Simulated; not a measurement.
# Electron–phonon coupling in Pd

Palladium (Pd, space group Fm3̄m, No. 225), a = 3.945 Å. Computed with PBE: phonons by linear response on 8 × 8 × 8 wavevectors and couplings interpolated to a 44 × 44 × 44 mesh, at the computed lattice constants.

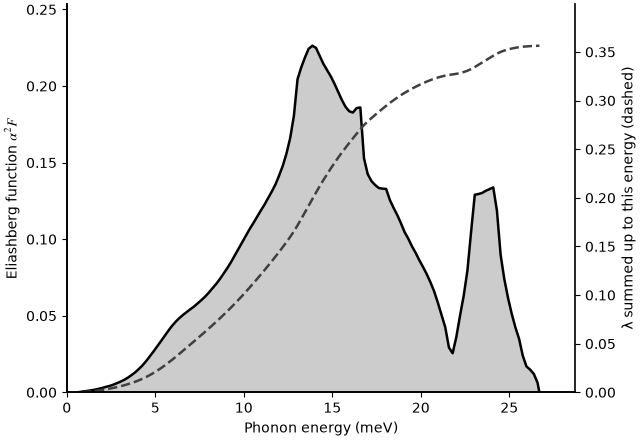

α²F counts the phonons at each energy, weighted by how strongly they scatter electrons at the Fermi level; λ is twice the integral of α²F(ω)/ω. The dashed line ends at λ = 0.36. Phonons under 13.2 meV supply half of it. The logarithmic mean of the phonon energies, weighted by the coupling, is 11.9 meV. With μ* = 0.1 for the Coulomb repulsion the Allen–Dynes formula turns these numbers into a superconducting transition near 0.3 K, an estimate that depends strongly on λ and μ*. The density of states at the Fermi level is 1.37 per eV, spin and cell. Halving the mesh of the coupling within this run changes λ by 2 %, so it is settled no better than that.

Cost of the run (DFPT phonons and electron-phonon coupling, PBE, Pd, 1 atom, k-mesh 24×24×24, cutoff 420 eV, q-mesh 8×8×8, dense mesh 44×44×44): 7.9 min of wall time on 1 × NVIDIA GB200 (shared by up to 2 runs) with 16 threads of Arm Neoverse V2, shared host.
